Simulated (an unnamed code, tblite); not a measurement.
# (H2Al-mu-Me)2 (C2H10Al2): removing and adding an electron

Aim: the energy of removing and adding an electron for (H2Al-mu-Me)2 (C2H10Al2), by energy differences, and how well orbital energies stand in for it.

Program: unnamed code, Gaussian basis. Level of theory: as each input shows. These are calculated values, not measurements.

The runs, in order: charge +1 doublet, at the geometry of the singlet (PBE0-D4/def2-TZVP, PBE-D4/def2-TZVP, r2SCAN-D4/def2-TZVP, LC-ωPBE(0.10)/def2-TZVP, LC-ωPBE(0.15)/def2-TZVP, LC-ωPBE(0.20)/def2-TZVP, LC-ωPBE(0.30)/def2-TZVP); charge -1 doublet, at the geometry of the singlet (PBE0-D4/def2-TZVPD, PBE-D4/def2-TZVPD, r2SCAN-D4/def2-TZVPD, LC-ωPBE(0.10)/def2-TZVP, LC-ωPBE(0.15)/def2-TZVP, LC-ωPBE(0.20)/def2-TZVP, LC-ωPBE(0.30)/def2-TZVP); the starting singlet's energies come from earlier runs.

1 further run of the same task is left out (it didn't finish).

### 1 The structure

The singlet was relaxed beforehand with PBE-D4/def2-SVP.

14 atoms, charge 0, spin multiplicity 1.

Atoms are counted from 1 here; the program's logs count them from 0.

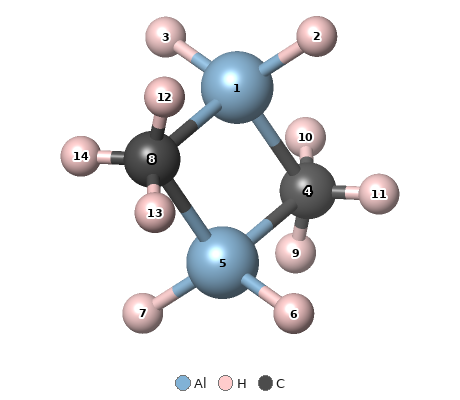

The geometry (aluminium light blue, hydrogen pink, carbon dark grey); atoms are numbered from 1 in the order of the file.

### 2 Charge +1 doublet at the fixed geometry, first pass, PBE0-D4/def2-SVP

Input file in.yaml:

```yaml
crystal:
  periodic: [false, false, false]
  atoms:
    - {symbol: Al, position_ang: [0.111525, -0.806271, 1.013546]}
    - {symbol: H, position_ang: [0.218266, -0.171142, 2.475109]}
    - {symbol: H, position_ang: [0.133871, -2.377205, 0.726127]}
    - {symbol: C, position_ang: [-1.694648, 0.058361, 0.233038]}
    - {symbol: Al, position_ang: [-0.111881, 0.803194, -1.016078]}
    - {symbol: H, position_ang: [-0.135690, 2.375521, -0.736431]}
    - {symbol: H, position_ang: [-0.218804, 0.161057, -2.474561]}
    - {symbol: C, position_ang: [1.695260, -0.055599, -0.231065]}
    - {symbol: H, position_ang: [-2.271881, 0.164964, -0.715206]}
    - {symbol: H, position_ang: [-2.123974, -0.892591, 0.627025]}
    - {symbol: H, position_ang: [-2.015259, 0.873048, 0.910964]}
    - {symbol: H, position_ang: [2.270211, -0.164392, 0.718336]}
    - {symbol: H, position_ang: [2.123021, 0.898124, -0.619906]}
    - {symbol: H, position_ang: [2.019982, -0.867049, -0.910897]}
basis:
  gaussian: {orbitals: def2-SVP}
total_charge: 1
magnetization: {spin_polarized: true, initial_magnetization: 1}
hamiltonian: {xc: pbe0, dispersion: d4}
output: {orbitals: {seedname: orbitals}}
```

Run with:

```
dft run in.yaml --threads 4 --pin off --events-out ev --progress --plain --max-ram 3916MiB
```

Standard output:

```text
Functional definition: PBE0
  name "PBE0"
  cite "Adamo & Barone, J. Chem. Phys. 110, 6158 (1999) doi:10.1063/1.478522"
  cite "Perdew, Burke & Ernzerhof, Phys. Rev. Lett. 77, 3865 (1996) doi:10.1103/PhysRevLett.77.3865"
  parent pbe
  parameter a = 0.25
  parameter kappa = 0.804
  parameter beta = 0.06672455060314922
  exchange = (1 - a)*pbe_x(kappa = kappa, mu = beta*pi^2/3) + a*exact_x
  correlation = pbe_c(beta = beta)
1128 factors; integrals over basis functions are off by at most 1.2e-3 eV
mean field evaluation 1: about -15393.1811 eV, gradient 5.1e1 eV
mean field evaluation 2: about -15382.8141 eV, gradient 6.0e1 eV
mean field evaluation 4: about -15405.6556 eV, gradient 2.0e0 eV
mean field evaluation 8: about -15405.8390 eV, gradient 7.3e-1 eV
mean field evaluation 16: about -15405.8456 eV, gradient 5.5e-4 eV
mean field evaluation 32: about -15405.7594 eV, gradient 6.3e-1 eV
mean field evaluation 64: about -15405.9246 eV, gradient 1.1e-3 eV
mean field -15405.92455679 eV, -566.1572849515 hartree, gradient 2.1e-6 eV, S^2 0.758645; 14 other end points of the search recorded, 0 dependent functions left out
reference -15405.92459404 eV, -566.1572863203 hartree; 24, 23 occupied and 90, 91 virtual orbitals, 1128 factors
Total energy: -15406.14014817 eV, -566.1652077885 hartree
```

Wall time 23 s (4 threads of Intel Xeon at 2.50GHz, shared host).

From the report: HOMO -12.88 eV, LUMO -11.87 eV (over both spins); ⟨S²⟩ 0.759 (pure: 0.75); the next solution that the search met lies 0.079 eV higher.

### 3 Charge +1 doublet at the fixed geometry, PBE0-D4/def2-TZVP

start.molden holds the orbitals of an earlier run on this state, given as this run's starting guess.

in.yaml: that of step 2 with these lines changed.

```diff
@@ -18,3 +18,3 @@
 basis:
-  gaussian: {orbitals: def2-SVP}
+  gaussian: {orbitals: def2-TZVP, initial_orbitals: start.molden}
 total_charge: 1
@@ -22,2 +22,3 @@
 hamiltonian: {xc: pbe0, dispersion: d4}
+scf: {omitted_lower_state_checks: [starts]}
 output: {orbitals: {seedname: orbitals}}
```

Same command.

Standard output:

```text
Functional definition: PBE0
  name "PBE0"
  cite "Adamo & Barone, J. Chem. Phys. 110, 6158 (1999) doi:10.1063/1.478522"
  cite "Perdew, Burke & Ernzerhof, Phys. Rev. Lett. 77, 3865 (1996) doi:10.1103/PhysRevLett.77.3865"
  parent pbe
  parameter a = 0.25
  parameter kappa = 0.804
  parameter beta = 0.06672455060314922
  exchange = (1 - a)*pbe_x(kappa = kappa, mu = beta*pi^2/3) + a*exact_x
  correlation = pbe_c(beta = beta)
these checks for a lower state are left out or cut short: starts
1358 factors; their error is unknown
mean field evaluation 1: about -15410.9926 eV, gradient 7.0e1 eV
mean field evaluation 2: about -15412.8970 eV, gradient 2.0e0 eV
mean field evaluation 4: about -15412.9309 eV, gradient 1.9e-1 eV
mean field evaluation 8: about -15412.9310 eV, gradient 3.7e-5 eV
mean field -15412.93103344 eV, -566.4147682192 hartree, gradient 9.6e-6 eV, S^2 0.759033; 0 other end points of the search recorded, 0 dependent functions left out
reference -15412.93107340 eV, -566.4147696874 hartree; 24, 23 occupied and 172, 173 virtual orbitals, 1358 factors
Total energy: -15413.14662753 eV, -566.4226911556 hartree
Checks for a lower state left out: starts
```

Run time: 13 s. Hardware: 4 threads of Intel Xeon at 2.50GHz, shared host; peak memory 0.63 GiB.

Report: HOMO -12.85 eV, LUMO -11.84 eV (over both spins); ⟨S²⟩ 0.759 (pure: 0.75).

### 4 Charge +1 doublet at the fixed geometry, PBE-D4/def2-TZVP

in.yaml: that of step 3 with these lines changed.

```diff
@@ -21,3 +21,3 @@
 magnetization: {spin_polarized: true, initial_magnetization: 1}
-hamiltonian: {xc: pbe0, dispersion: d4}
+hamiltonian: {xc: pbe, dispersion: d4}
 scf: {omitted_lower_state_checks: [starts]}
```

Same command.

Standard output:

```text
Functional definition: PBE
  name "PBE"
  cite "Perdew, Burke & Ernzerhof, Phys. Rev. Lett. 77, 3865 (1996) doi:10.1103/PhysRevLett.77.3865"
  parent pbe
  parameter kappa = 0.804
  parameter beta = 0.06672455060314922
  exchange = pbe_x(kappa = kappa, mu = beta*pi^2/3)
  correlation = pbe_c(beta = beta)
these checks for a lower state are left out or cut short: starts
1318 factors; their error is unknown
mean field evaluation 1: about -15411.4472 eV, gradient 7.4e0 eV
mean field evaluation 2: about -15411.5445 eV, gradient 1.2e-1 eV
mean field evaluation 4: about -15411.5204 eV, gradient 6.4e-3 eV
mean field evaluation 8: about -15411.5204 eV, gradient 7.4e-5 eV
mean field -15411.52035425 eV, -566.3629267151 hartree, gradient 7.8e-6 eV, S^2 0.753442; 0 other end points of the search recorded, 0 dependent functions left out
reference -15411.52040765 eV, -566.3629286773 hartree; 24, 23 occupied and 172, 173 virtual orbitals, 1318 factors
Total energy: -15411.77425330 eV, -566.3722573330 hartree
Checks for a lower state left out: starts
```

Wall time 7.5 s (4 threads of Intel Xeon at 2.50GHz, shared host).

From the report: HOMO -12.12 eV, LUMO -12.05 eV (over both spins); ⟨S²⟩ 0.753 (pure: 0.75).

### 5 Charge +1 doublet at the fixed geometry, r2SCAN-D4/def2-TZVP

in.yaml: that of step 4 with these lines changed.

```diff
@@ -21,3 +21,3 @@
 magnetization: {spin_polarized: true, initial_magnetization: 1}
-hamiltonian: {xc: pbe, dispersion: d4}
+hamiltonian: {xc: r2scan, dispersion: d4}
 scf: {omitted_lower_state_checks: [starts]}
```

Launched as before.

Standard output:

```text
Functional definition: r2SCAN
  name "r2SCAN"
  cite "Furness, Kaplan, Ning, Perdew & Sun, J. Phys. Chem. Lett. 11, 8208 (2020) doi:10.1021/acs.jpclett.0c02405"
  cite "Furness, Kaplan, Ning, Perdew & Sun, J. Phys. Chem. Lett. 11, 9248 (2020) doi:10.1021/acs.jpclett.0c03077"
  parent r2scan
  parameter k0 = 0.174
  parameter k1 = 0.065
  parameter a1 = 4.9479
  exchange = r2scan_x(k0 = k0, k1 = k1, a1 = a1)
  correlation = r2scan_c
these checks for a lower state are left out or cut short: starts
1318 factors; their error is unknown
mean field evaluation 1: about -15419.4991 eV, gradient 4.5e0 eV
mean field evaluation 2: about -15419.5392 eV, gradient 5.8e-2 eV
mean field evaluation 4: about -15419.5184 eV, gradient 1.0e-2 eV
mean field evaluation 8: about -15419.5184 eV, gradient 1.3e-5 eV
mean field -15419.51843456 eV, -566.6568507451 hartree, gradient 1.3e-5 eV, S^2 0.758459; 0 other end points of the search recorded, 0 dependent functions left out
reference -15419.51845422 eV, -566.6568514678 hartree; 24, 23 occupied and 172, 173 virtual orbitals, 1318 factors
Total energy: -15419.57987681 eV, -566.6591087061 hartree
Checks for a lower state left out: starts
```

Run time: 13 s. Hardware: 4 threads of Intel Xeon at 2.50GHz, shared host.

Report: HOMO -12.27 eV, LUMO -12.18 eV (over both spins); ⟨S²⟩ 0.758 (pure: 0.75).

### 6 Charge +1 doublet at the fixed geometry, LC-ωPBE(0.10)/def2-TZVP

in.yaml: that of step 5 with these lines changed.

```diff
@@ -21,3 +21,3 @@
 magnetization: {spin_polarized: true, initial_magnetization: 1}
-hamiltonian: {xc: r2scan, dispersion: d4}
+hamiltonian: {xc: {name: LC-wPBE, parameters: {omega: 0.1/bohr}}}
 scf: {omitted_lower_state_checks: [starts]}
```

The command is unchanged.

Standard output (excerpt; [...] marks lines left out):

```text
Functional definition: LC-wPBE
  name "LC-wPBE"
  cite "Vydrov & Scuseria, J. Chem. Phys. 125, 234109 (2006) doi:10.1063/1.2409292"
  cite "Heyd & Scuseria, J. Chem. Phys. 120, 7274 (2004) doi:10.1063/1.1668634"
  cite "Ernzerhof & Perdew, J. Chem. Phys. 109, 3313 (1998) doi:10.1063/1.476928"
  cite "Perdew, Burke & Ernzerhof, Phys. Rev. Lett. 77, 3865 (1996) doi:10.1103/PhysRevLett.77.3865"
  parent pbe
[...]
  with omega = 0.1/bohr from the input
[...]
1318 factors; their error is unknown
104 factors; integrals over basis functions are off by at most 3.2e-7 eV
[...]
mean field -15413.30778441 eV, -566.4286135619 hartree, gradient 1.8e-5 eV, S^2 0.753905; 0 other end points of the search recorded, 0 dependent functions left out
reference -15413.30778460 eV, -566.4286135687 hartree; 24, 23 occupied and 172, 173 virtual orbitals, 1318 factors
Total energy: -15413.30778460 eV, -566.4286135687 hartree
Checks for a lower state left out: starts
```

Wall time 14 s (4 threads of Intel Xeon at 2.50GHz, shared host).

Report: HOMO -13.44 eV, LUMO -10.81 eV (over both spins); ⟨S²⟩ 0.754 (pure: 0.75).

### 7 Charge +1 doublet at the fixed geometry, LC-ωPBE(0.15)/def2-TZVP

in.yaml: that of step 6 with these lines changed.

```diff
@@ -21,3 +21,3 @@
 magnetization: {spin_polarized: true, initial_magnetization: 1}
-hamiltonian: {xc: {name: LC-wPBE, parameters: {omega: 0.1/bohr}}}
+hamiltonian: {xc: {name: LC-wPBE, parameters: {omega: 0.15/bohr}}}
 scf: {omitted_lower_state_checks: [starts]}
```

Same command.

Standard output (excerpt; [...] marks lines left out):

```text
Functional definition: LC-wPBE
  name "LC-wPBE"
  cite "Vydrov & Scuseria, J. Chem. Phys. 125, 234109 (2006) doi:10.1063/1.2409292"
  cite "Heyd & Scuseria, J. Chem. Phys. 120, 7274 (2004) doi:10.1063/1.1668634"
  cite "Ernzerhof & Perdew, J. Chem. Phys. 109, 3313 (1998) doi:10.1063/1.476928"
  cite "Perdew, Burke & Ernzerhof, Phys. Rev. Lett. 77, 3865 (1996) doi:10.1103/PhysRevLett.77.3865"
  parent pbe
[...]
  with omega = 0.15/bohr from the input
[...]
1318 factors; their error is unknown
201 factors; integrals over basis functions are off by at most 9.4e-7 eV
[...]
mean field -15413.64310071 eV, -566.4409362086 hartree, gradient 1.1e-5 eV, S^2 0.754976; 0 other end points of the search recorded, 0 dependent functions left out
reference -15413.64310078 eV, -566.4409362113 hartree; 24, 23 occupied and 172, 173 virtual orbitals, 1318 factors
Total energy: -15413.64310078 eV, -566.4409362113 hartree
Checks for a lower state left out: starts
```

It took 12 s on 4 threads of Intel Xeon at 2.50GHz, shared host.

HOMO -13.83 eV, LUMO -10.55 eV (over both spins); ⟨S²⟩ 0.755 (pure: 0.75).

### 8 Charge +1 doublet at the fixed geometry, LC-ωPBE(0.20)/def2-TZVP

in.yaml: that of step 7 with these lines changed.

```diff
@@ -21,3 +21,3 @@
 magnetization: {spin_polarized: true, initial_magnetization: 1}
-hamiltonian: {xc: {name: LC-wPBE, parameters: {omega: 0.15/bohr}}}
+hamiltonian: {xc: {name: LC-wPBE, parameters: {omega: 0.2/bohr}}}
 scf: {omitted_lower_state_checks: [starts]}
```

Same command.

Standard output (excerpt; [...] marks lines left out):

```text
Functional definition: LC-wPBE
  name "LC-wPBE"
  cite "Vydrov & Scuseria, J. Chem. Phys. 125, 234109 (2006) doi:10.1063/1.2409292"
  cite "Heyd & Scuseria, J. Chem. Phys. 120, 7274 (2004) doi:10.1063/1.1668634"
  cite "Ernzerhof & Perdew, J. Chem. Phys. 109, 3313 (1998) doi:10.1063/1.476928"
  cite "Perdew, Burke & Ernzerhof, Phys. Rev. Lett. 77, 3865 (1996) doi:10.1103/PhysRevLett.77.3865"
  parent pbe
[...]
  with omega = 0.2/bohr from the input
[...]
1318 factors; their error is unknown
269 factors; integrals over basis functions are off by at most 3.5e-6 eV
[...]
mean field -15414.03515368 eV, -566.4553438896 hartree, gradient 1.9e-5 eV, S^2 0.756706; 0 other end points of the search recorded, 0 dependent functions left out
reference -15414.03515372 eV, -566.4553438910 hartree; 24, 23 occupied and 172, 173 virtual orbitals, 1318 factors
Total energy: -15414.03515372 eV, -566.4553438910 hartree
Checks for a lower state left out: starts
```

Run time: 17 s. Hardware: 4 threads of Intel Xeon at 2.50GHz, shared host; peak memory 0.63 GiB.

Report: HOMO -14.13 eV, LUMO -10.46 eV (over both spins); ⟨S²⟩ 0.757 (pure: 0.75).

### 9 Charge +1 doublet at the fixed geometry, LC-ωPBE(0.30)/def2-TZVP

in.yaml: that of step 8 with these lines changed.

```diff
@@ -21,3 +21,3 @@
 magnetization: {spin_polarized: true, initial_magnetization: 1}
-hamiltonian: {xc: {name: LC-wPBE, parameters: {omega: 0.2/bohr}}}
+hamiltonian: {xc: {name: LC-wPBE, parameters: {omega: 0.3/bohr}}}
 scf: {omitted_lower_state_checks: [starts]}
```

Launched as before.

Standard output (excerpt; [...] marks lines left out):

```text
Functional definition: LC-wPBE
  name "LC-wPBE"
  cite "Vydrov & Scuseria, J. Chem. Phys. 125, 234109 (2006) doi:10.1063/1.2409292"
  cite "Heyd & Scuseria, J. Chem. Phys. 120, 7274 (2004) doi:10.1063/1.1668634"
  cite "Ernzerhof & Perdew, J. Chem. Phys. 109, 3313 (1998) doi:10.1063/1.476928"
  cite "Perdew, Burke & Ernzerhof, Phys. Rev. Lett. 77, 3865 (1996) doi:10.1103/PhysRevLett.77.3865"
  parent pbe
[...]
  with omega = 0.3/bohr from the input
[...]
1318 factors; their error is unknown
414 factors; integrals over basis functions are off by at most 1.0e-5 eV
[...]
mean field -15414.88954890 eV, -566.4867423346 hartree, gradient 9.8e-6 eV, S^2 0.761460; 0 other end points of the search recorded, 0 dependent functions left out
reference -15414.88954892 eV, -566.4867423352 hartree; 24, 23 occupied and 172, 173 virtual orbitals, 1318 factors
Total energy: -15414.88954892 eV, -566.4867423352 hartree
Checks for a lower state left out: starts
```

Wall time 19 s (4 threads of Intel Xeon at 2.50GHz, shared host); peak memory 0.69 GiB.

Report: HOMO -14.63 eV, LUMO -10.51 eV (over both spins); ⟨S²⟩ 0.761 (pure: 0.75).

### 10 Vertical ionisation energy

Charged state less starting state, singlet to doublet; the starting state's energies are those of its earlier runs.

| level | vertical ionisation energy (eV) | time |
| --- | --- | --- |
| PBE-D4/def2-TZVP | +9.52 | 11 s |
| r2SCAN-D4/def2-TZVP | +9.71 | 19 s |
| PBE0-D4/def2-TZVP | +10.04 | 20 s |

Times add the two runs; a level without a time comes out of a correlated run.

Beside −ε(HOMO) of the starting state:

| level | −ε(HOMO) (eV) | by difference (eV) | mismatch (eV) |
| --- | --- | --- | --- |
| PBE-D4/def2-TZVP | 6.90 | 9.52 | -2.61 |
| r2SCAN-D4/def2-TZVP | 7.21 | 9.71 | -2.50 |
| PBE0-D4/def2-TZVP | 8.17 | 10.04 | -1.87 |

Tuning ω of LC-ωPBE, so that −ε(HOMO) meets the ionisation energy:

| ω (1/bohr) | −ε(HOMO) (eV) | by difference (eV) |
| --- | --- | --- |
| 0.1 | 8.39 | 9.60 |
| 0.15 | 9.02 | 9.79 |
| 0.2 | 9.56 | 10.02 |
| 0.3 | 10.40 | 10.48 |

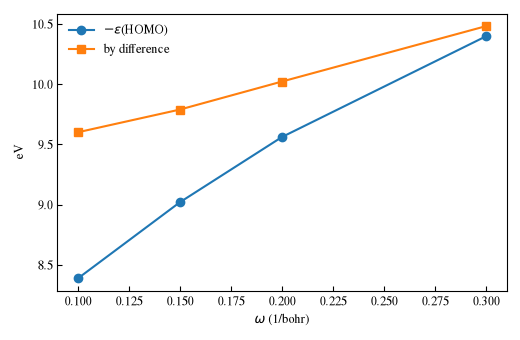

Both estimates against ω; the tuned value is where they cross.

### 11 Charge -1 doublet at the fixed geometry, first pass, PBE0-D4/def2-SVP

in.yaml: that of step 9 with these lines changed.

```diff
@@ -18,7 +18,6 @@
 basis:
-  gaussian: {orbitals: def2-TZVP, initial_orbitals: start.molden}
-total_charge: 1
+  gaussian: {orbitals: def2-SVP}
+total_charge: -1
 magnetization: {spin_polarized: true, initial_magnetization: 1}
-hamiltonian: {xc: {name: LC-wPBE, parameters: {omega: 0.3/bohr}}}
-scf: {omitted_lower_state_checks: [starts]}
+hamiltonian: {xc: pbe0, dispersion: d4}
 output: {orbitals: {seedname: orbitals}}
```

Same command.

Standard output (excerpt; [...] marks lines left out):

```text
Functional definition: PBE0
  name "PBE0"
  cite "Adamo & Barone, J. Chem. Phys. 110, 6158 (1999) doi:10.1063/1.478522"
  cite "Perdew, Burke & Ernzerhof, Phys. Rev. Lett. 77, 3865 (1996) doi:10.1103/PhysRevLett.77.3865"
  parent pbe
[...]
1128 factors; integrals over basis functions are off by at most 1.2e-3 eV
[...]
mean field -15414.40823870 eV, -566.4690545111 hartree, gradient 2.8e-5 eV, S^2 0.752568; 5 other end points of the search recorded, 0 dependent functions left out
reference -15414.40827782 eV, -566.4690559487 hartree; 25, 24 occupied and 89, 90 virtual orbitals, 1128 factors
Total energy: -15414.71720195 eV, -566.4804087011 hartree
```

Wall time 9.1 s (4 threads of Intel Xeon at 2.50GHz, shared host).

HOMO 2.95 eV, LUMO 4.66 eV (over both spins); ⟨S²⟩ 0.753 (pure: 0.75). Doubts: highest occupied level lies above zero.

### 12 Charge -1 doublet at the fixed geometry, PBE0-D4/def2-TZVPD

in.yaml: that of step 11 with these lines changed.

```diff
@@ -18,3 +18,3 @@
 basis:
-  gaussian: {orbitals: def2-SVP}
+  gaussian: {orbitals: def2-TZVPD, initial_orbitals: start.molden}
 total_charge: -1
@@ -22,2 +22,3 @@
 hamiltonian: {xc: pbe0, dispersion: d4}
+scf: {omitted_lower_state_checks: [starts]}
 output: {orbitals: {seedname: orbitals}}
```

The command is unchanged.

Standard output (excerpt; [...] marks lines left out):

```text
Functional definition: PBE0
  name "PBE0"
  cite "Adamo & Barone, J. Chem. Phys. 110, 6158 (1999) doi:10.1063/1.478522"
  cite "Perdew, Burke & Ernzerhof, Phys. Rev. Lett. 77, 3865 (1996) doi:10.1103/PhysRevLett.77.3865"
  parent pbe
[...]
1446 factors; their error is unknown
[...]
mean field -15422.27546353 eV, -566.7581696910 hartree, gradient 6.4e-6 eV, S^2 0.750938; 0 other end points of the search recorded, 0 dependent functions left out
reference -15422.27550618 eV, -566.7581712584 hartree; 25, 24 occupied and 225, 226 virtual orbitals, 1446 factors
Total energy: -15422.58443031 eV, -566.7695240107 hartree
Checks for a lower state left out: starts
```

It took 44 s on 4 threads of Intel Xeon at 2.50GHz, shared host; peak memory 1.2 GiB.

Report: HOMO 1.70 eV, LUMO 2.69 eV (over both spins); ⟨S²⟩ 0.751 (pure: 0.75). Doubts: highest occupied level lies above zero.

### 13 Charge -1 doublet at the fixed geometry, PBE-D4/def2-TZVPD

in.yaml: that of step 12 with these lines changed.

```diff
@@ -21,3 +21,3 @@
 magnetization: {spin_polarized: true, initial_magnetization: 1}
-hamiltonian: {xc: pbe0, dispersion: d4}
+hamiltonian: {xc: pbe, dispersion: d4}
 scf: {omitted_lower_state_checks: [starts]}
```

The command is unchanged.

Standard output:

```text
Functional definition: PBE
  name "PBE"
  cite "Perdew, Burke & Ernzerhof, Phys. Rev. Lett. 77, 3865 (1996) doi:10.1103/PhysRevLett.77.3865"
  parent pbe
  parameter kappa = 0.804
  parameter beta = 0.06672455060314922
  exchange = pbe_x(kappa = kappa, mu = beta*pi^2/3)
  correlation = pbe_c(beta = beta)
these checks for a lower state are left out or cut short: starts
1386 factors; their error is unknown
mean field evaluation 1: about -15420.4436 eV, gradient 7.4e0 eV
mean field evaluation 2: about -15420.5467 eV, gradient 1.4e-1 eV
mean field evaluation 4: about -15420.5207 eV, gradient 1.7e-3 eV
mean field evaluation 8: about -15420.5207 eV, gradient 1.9e-5 eV
mean field evaluation 16: about -15420.5207 eV, gradient 1.8e-5 eV
mean field -15420.52074404 eV, -566.6936849391 hartree, gradient 5.5e-6 eV, S^2 0.750793; 0 other end points of the search recorded, 0 dependent functions left out
reference -15420.52080062 eV, -566.6936870186 hartree; 25, 24 occupied and 225, 226 virtual orbitals, 1386 factors
Total energy: -15420.88350588 eV, -566.7070161907 hartree
Checks for a lower state left out: starts
```

It took 28 s on 4 threads of Intel Xeon at 2.50GHz, shared host; peak memory 0.84 GiB.

Report: HOMO 1.95 eV, LUMO 2.36 eV (over both spins); ⟨S²⟩ 0.751 (pure: 0.75). Doubts: highest occupied level lies above zero.

(Continued in part 2 of 2.)
